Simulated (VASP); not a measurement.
# Mg₂Si: crystal structure

Mg₂Si, cubic, space group Fm3̄m (No. 225), with a = 6.245 Å. This is the relaxed structure, by PBEsol with D3(BJ) dispersion in VASP.

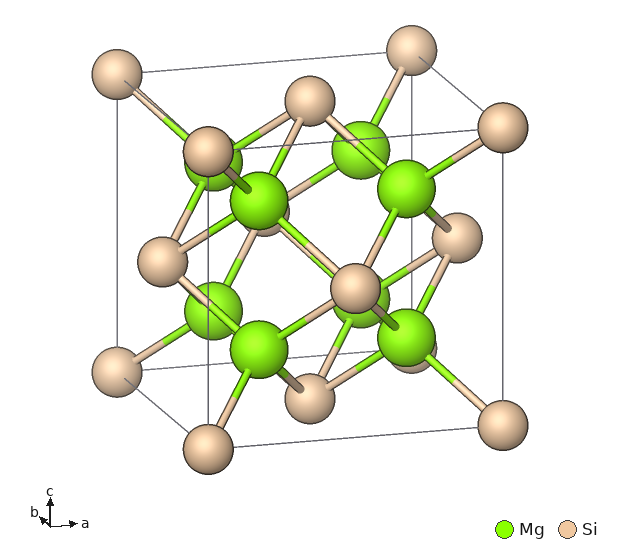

The frame is the conventional cell.

Each Mg has four Si neighbours, 2.70 Å away, at the corners of a regular tetrahedron. The MgSi₄ tetrahedra share edges and corners with one another. Each Si is bound to eight Mg. The bonds link all atoms into one three-dimensional net.

The conventional cell holds 4 formula units in 243.6 Å³, which makes a density of 2.09 g/cm³.

Measured cost: 25 s on 4 MPI ranks of AMD EPYC 7R43 (Zen 3), shared host (VASP, cell relaxation, PBEsol+D3(BJ), Mg2Si, 3 atoms, k-mesh 10×10×10, cutoff 450 eV).
